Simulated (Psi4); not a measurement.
# A workflow on BH (SMILES [BH])

We compute a structure relaxation (PBE/cc-pVDZ), then the harmonic vibrations, then the energy (MP2-F12/cc-pVDZ-F12) of BH. 

The results are computed with Psi4 1.11.

**Experimental background.**

Huber and Herzberg, Constants of Diatomic Molecules quotes, for the gas: bond length 1.2324 Å; harmonic wavenumber 2366.9 cm⁻¹.

The results are compared with them further down.

## Step 1: The molecule

The species is BH (2 atoms), meant as a singlet with charge 0. As SMILES, `[BH]`. Geometry: the measured bond length. The run starts from this shape.

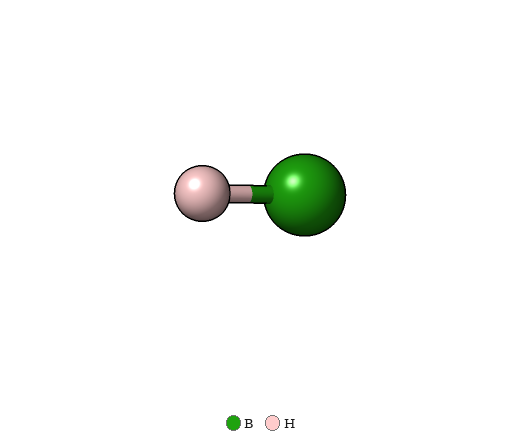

Viewed from a chosen angle; boron green, hydrogen pink.

## Step 2: A structure relaxation at PBE/cc-pVDZ (density fitting) (run 1)

Input file run.py:

```python
import psi4

psi4.set_memory(1600000000)
psi4.set_num_threads(1)
psi4.core.set_output_file('output.dat', False)

m = psi4.geometry("""
0 1
B      0.000000     0.000000     0.000000
H      0.000000     0.000000     1.232400
symmetry c1
""")

psi4.set_options({
    'basis': 'cc-pVDZ',
    'reference': 'rks',
    'geom_maxiter': 60,
})

e = psi4.optimize("pbe", molecule=m)
print(f'total energy {e:.8f} hartree = {e * 27.211386:.5f} eV')
m.save_xyz_file('final.xyz', False)
```

Run with:

```
python run.py
```

output.dat:

```text
[...]
  Running in c1 symmetry.
[...]
  Nuclear repulsion =    2.146937725860111
[...]
  Multiplicity = 1
[...]
  Nalpha       = 3
  Nbeta        = 3
[...]
    Number of basis functions: 19
[...]
   @DF-RKS iter   1:   -25.21476528390281   -3.25035e-01   6.57441e-03 DIIS/ADIIS
[...]
   @DF-RKS iter   6:   -25.23291190691992   -1.42109e-14   9.78015e-10 DIIS
[...]
  @DF-RKS Final Energy:   -25.23291190691992
   => Energetics <=
    Nuclear Repulsion Energy =              2.0776525436547288
    One-Electron Energy =                 -37.1027835484146777
    Two-Electron Energy =                  14.0183270323835245
    DFT Exchange-Correlation Energy =      -4.2261079345434993
    Empirical Dispersion Energy =           0.0000000000000000
    VV10 Nonlocal Energy =                  0.0000000000000000
    Total Energy =                        -25.2329119069199237
[...]
 Multipole Moments:
 ------------------------------------------------------------------------------------
     Multipole            Electronic (a.u.)      Nuclear  (a.u.)        Total (a.u.)
 ------------------------------------------------------------------------------------
 L = 1.  Multiply by 2.5417464519 to convert [e a0] to [Debye]
 Dipole X            :         -0.0000000            0.0000000           -0.0000000
 Dipole Y            :          0.0000000            0.0000000            0.0000000
 Dipole Z            :         -0.6616951            1.1955941            0.5338990
 Magnitude           :                                                    0.5338990
[...]
  -Total Gradient:
     Atom            X                  Y                   Z
    ------   -----------------  -----------------  -----------------
       1        0.000000000000    -0.000000000000     0.000199909153
       2        0.000000000000    -0.000000000000    -0.000200079196
[...]
    Final optimized geometry and variables:
    Molecular point group: c1
    Full point group: C_inf_v
    Geometry (in Angstrom), charge = 0, multiplicity = 1:
    B            0.000000000000     0.000000000000    -0.106802786749
    H            0.000000000000     0.000000000000     1.166695066119
[...]
```

The script printed:

```text
Some dependencies such as QCElemental have not yet finished migration to pydantic v2. If issues are encountered please downgrade pydantic or upgrade QCElemental as appropriate
Optimizer: Optimization complete!
total energy -25.23291191 hartree = -686.62251 eV
```

It took 4.5 s on 1 thread of Intel Xeon at 2.60GHz (Ice Lake), shared host; peak memory 0.26 GiB.

Steps, from the record of the run:

```csv
step,energy from the first frame kept (eV),largest force (eV/Å)
0,0.0000,0.7809
1,-0.0154,0.1037
2,-0.0157,0.0103
```

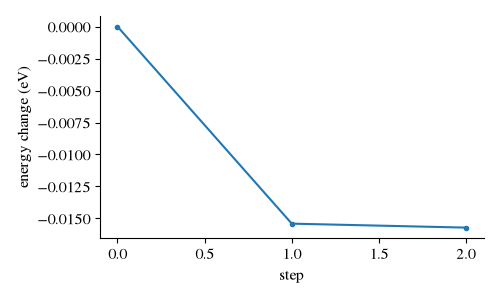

Energy along the run.

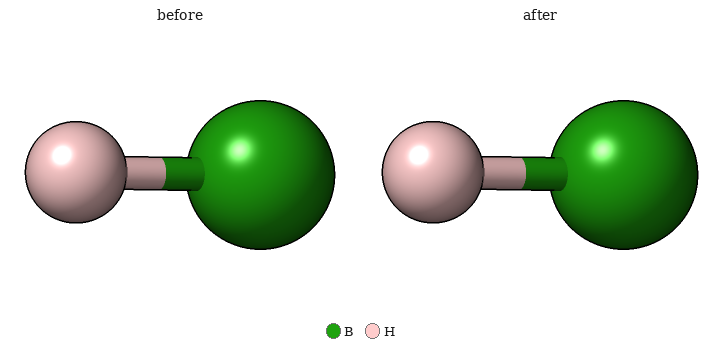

Before and after, at one scale.

After the run. Bond lengths: B1–H2 1.273 Å.

## Step 3: The harmonic vibrations at PBE/cc-pVDZ (density fitting) (run 2)

Input file job.py:

```python
import psi4

psi4.set_memory('1600 MB')
psi4.set_num_threads(1)
psi4.core.set_output_file('output.dat', False)

molecule = psi4.geometry("""
0 1
B      0.000000     0.000000    -0.003447
H      0.000000     0.000000     1.270051
units angstrom
""")

options = {'basis': 'cc-pVDZ', 't': 600.0, 'rotational_symmetry_number': 1}
psi4.set_options(options)

e, wfn = psi4.frequencies("pbe", return_wfn=True)
print(f'total energy {e:.8f} hartree = {e * 27.211386:.5f} eV')
print('wavenumbers / cm^-1:', wfn.frequencies().np.round(1))
for k, v in sorted(psi4.core.scalar_variables().items()):
    print(f'{k:45s} {v:18.10f}')
```

Run with:

```
python job.py
```

output.dat:

```text
[...]
  Running in c2v symmetry.
[...]
  Nuclear repulsion =    2.077652303615710
[...]
  Multiplicity = 1
[...]
  Nalpha       = 3
  Nbeta        = 3
[...]
    Number of basis functions: 19
[...]
   @DF-RKS iter   1:   -25.21649652327679   -3.30218e-01   1.04516e-02 ADIIS/DIIS
[...]
  Running in cs symmetry.
[...]
   @DF-RKS iter   7:   -25.23291190809859   -1.81188e-12   6.43308e-09 DIIS
[...]
  @DF-RKS Final Energy:   -25.23291190809859
   => Energetics <=
    Nuclear Repulsion Energy =              2.0776474468986224
    One-Electron Energy =                 -37.1027738848730024
    Two-Electron Energy =                  14.0183216935100958
    DFT Exchange-Correlation Energy =      -4.2261071636343059
    Empirical Dispersion Energy =           0.0000000000000000
    VV10 Nonlocal Energy =                  0.0000000000000000
    Total Energy =                        -25.2329119080985897
[...]
 Multipole Moments:
 ------------------------------------------------------------------------------------
     Multipole            Electronic (a.u.)      Nuclear  (a.u.)        Total (a.u.)
 ------------------------------------------------------------------------------------
 L = 1.  Multiply by 2.5417464519 to convert [e a0] to [Debye]
 Dipole X            :          0.0000000            0.0000000            0.0000000
 Dipole Y            :         -0.0014307            0.0025851            0.0011544
 Dipole Z            :         -0.6617002            1.1955942            0.5338940
 Magnitude           :                                                    0.5338952
[...]
  -Total Gradient:
     Atom            X                  Y                   Z
    ------   -----------------  -----------------  -----------------
       1        0.000000000000     0.000000430029     0.000198882684
       2        0.000000000000    -0.000000430397    -0.000199052710
[...]
  ==> Harmonic Vibrational Analysis <==
[...]
  Freq [cm^-1]                2229.8810
[...]
  IR activ [km/mol]            426.4422
[...]
  Total E_0, Enthalpy at 0 [K]                                                          -25.22783186 [Eh]
[...]
  Total H, Enthalpy at  600.00 [K]                                                      -25.22113295 [Eh]
[...]
  Total G, Gibbs energy at  600.00 [K]                                                  -25.26521377 [Eh]
[...]
```

On the terminal:

```text
total energy -25.23291191 hartree = -686.62251 eV
wavenumbers / cm^-1: [2229.9]
CURRENT ENERGY                                    -25.2329119070
CURRENT REFERENCE ENERGY                          -25.2329119070
DD SOLVATION ENERGY                                 0.0000000000
DFT FUNCTIONAL TOTAL ENERGY                       -25.2329119070
DFT TOTAL ENERGY                                  -25.2329119070
DFT VV10 ENERGY                                     0.0000000000
DFT XC ENERGY                                      -4.2261078916
ENTHALPY                                          -25.2211329526
ENTHALPY CORRECTION                                 0.0117789544
FINDIF NUMBER                                       5.0000000000
GIBBS FREE ENERGY                                 -25.2652137732
GIBBS FREE ENERGY CORRECTION                       -0.0323018662
GRID ELECTRONS ALPHA                                3.0000000060
GRID ELECTRONS BETA                                 3.0000000060
GRID ELECTRONS TOTAL                                6.0000000119
NUCLEAR REPULSION ENERGY                            2.0776523036
ONE-ELECTRON ENERGY                               -37.1027829999
PCM POLARIZATION ENERGY                             0.0000000000
PE ENERGY                                           0.0000000000
SCF ITERATION ENERGY                              -25.2329119070
SCF ITERATIONS                                      7.0000000000
SCF TOTAL ENERGY                                  -25.2329119070
THERMAL ENERGY                                    -25.2230330389
THERMAL ENERGY CORRECTION                           0.0098788681
TWO-ELECTRON ENERGY                                14.0183266809
ZERO K ENTHALPY                                   -25.2278318644
ZPVE                                                0.0050800426
```

Wall time 7.2 s (1 thread of Intel Xeon at 2.60GHz (Ice Lake), shared host); peak memory 0.25 GiB.

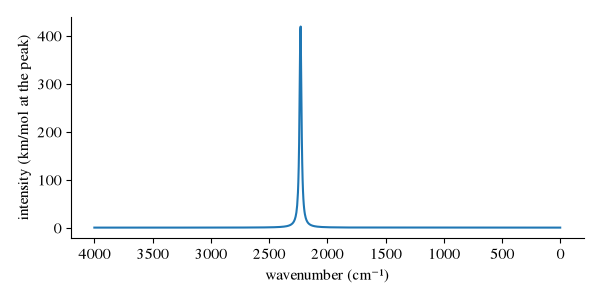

Harmonic infrared spectrum, unscaled, lines broadened by 10 cm⁻¹.

## Step 4: A single-point energy at MP2-F12/cc-pVDZ-F12 (density fitting, density fitting for correlation) (run 3)

Input file input.dat:

```
memory 1600 MB

molecule {
  0 1
  B      0.000000     0.000000    -0.003447
  H      0.000000     0.000000     1.270051
}

set basis cc-pVDZ-F12
set freeze_core true

result, w = energy("mp2-f12", return_wfn=True)
print_variables()
```

Run with:

```
psi4 -i input.dat -o output.dat -n 1
```

output.dat:

```text
[...]
  Running in c2v symmetry.
[...]
  Nuclear repulsion =    2.077652303615710
[...]
  Multiplicity = 1
[...]
  Nalpha       = 3
  Nbeta        = 3
[...]
    Number of basis functions: 39
[...]
   @DF-RHF iter   1:   -25.12392009068454   -6.69519e-01   3.10818e-03 ADIIS/DIIS
[...]
   @DF-RHF iter   9:   -25.12916766523586   -1.06581e-13   1.20412e-09 DIIS
[...]
    Orbital Energies [Eh]
    ---------------------
    Doubly Occupied:
       1A1    -7.691401     2A1    -0.638891     3A1    -0.349178
    Virtual:
       1B2     0.025441     1B1     0.025441     4A1     0.052214
       5A1     0.070633     2B1     0.089926     2B2     0.089926
       6A1     0.223559     7A1     0.335669     3B1     0.389088
       3B2     0.389088     8A1     0.463521     9A1     0.574783
       4B2     0.583295     4B1     0.583295     1A2     0.660101
      10A1     0.660101    11A1     0.921410     5B1     0.942534
       5B2     0.942534    12A1     1.309315     6B1     1.440423
       6B2     1.440423    13A1     1.477112    14A1     2.441497
[...]
  @DF-RHF Final Energy:   -25.12916766523586
   => Energetics <=
    Nuclear Repulsion Energy =              2.0776523036157104
    One-Electron Energy =                 -37.0547015128783812
    Two-Electron Energy =                   9.8478815440268122
    Total Energy =                        -25.1291676652358618
[...]
 Multipole Moments:
 ------------------------------------------------------------------------------------
     Multipole            Electronic (a.u.)      Nuclear  (a.u.)        Total (a.u.)
 ------------------------------------------------------------------------------------
 L = 1.  Multiply by 2.5417464519 to convert [e a0] to [Debye]
 Dipole X            :          0.0000000            0.0000000            0.0000000
 Dipole Y            :          0.0000000            0.0000000            0.0000000
 Dipole Z            :         -0.5579018            1.1955942            0.6376924
 Magnitude           :                                                    0.6376924
[...]
```

Wall time 2.8 s (1 thread of Intel Xeon at 2.60GHz (Ice Lake), shared host); peak memory 0.33 GiB.

## Step 5: Results

| quantity | value |
| --- | --- |
| run 1, PBE/cc-pVDZ: total energy at the end | -25.23291 Eh |
| run 1, PBE/cc-pVDZ: dipole moment | 1.36 D |
| run 1, PBE/cc-pVDZ: HOMO energy | -5.41 eV |
| run 1, PBE/cc-pVDZ: LUMO energy | -3.36 eV |
| run 1, PBE/cc-pVDZ: HOMO–LUMO gap | 2.05 eV |
| run 1, PBE/cc-pVDZ: bond length | 1.273 Å |
| run 2, PBE/cc-pVDZ: harmonic wavenumber | 2230 cm⁻¹ |
| run 2, PBE/cc-pVDZ: zero-point energy | 13.3 kJ/mol |
| run 2, PBE/cc-pVDZ: ideal-gas entropy at 600 K (symmetry number 1 as used) | 46.1 cal/(mol K) |
| run 3, MP2-F12/cc-pVDZ-F12: total energy | -25.21074 Eh |
| run 3, MP2-F12/cc-pVDZ-F12: HOMO energy (Hartree–Fock orbitals) | -9.50 eV |
| run 3, MP2-F12/cc-pVDZ-F12: LUMO energy (Hartree–Fock orbitals) | 0.69 eV |
| run 3, MP2-F12/cc-pVDZ-F12: HOMO–LUMO gap (Hartree–Fock orbitals) | 10.19 eV |
| run 3, MP2-F12/cc-pVDZ-F12: correlation energy (1 core orbital frozen) | -81.2 mEh |

**Reading.** The optimisation (run 1, PBE/cc-pVDZ) took 3 steps and changed the energy by -0.016 eV. The one mode (run 2, PBE/cc-pVDZ) is real, so the shape is a minimum at this level. At PBE/cc-pVDZ: The measured harmonic wavenumber is 2367 cm⁻¹ (Huber and Herzberg, Constants of Diatomic Molecules); the computed value is 137 cm⁻¹ (6 %) too low.
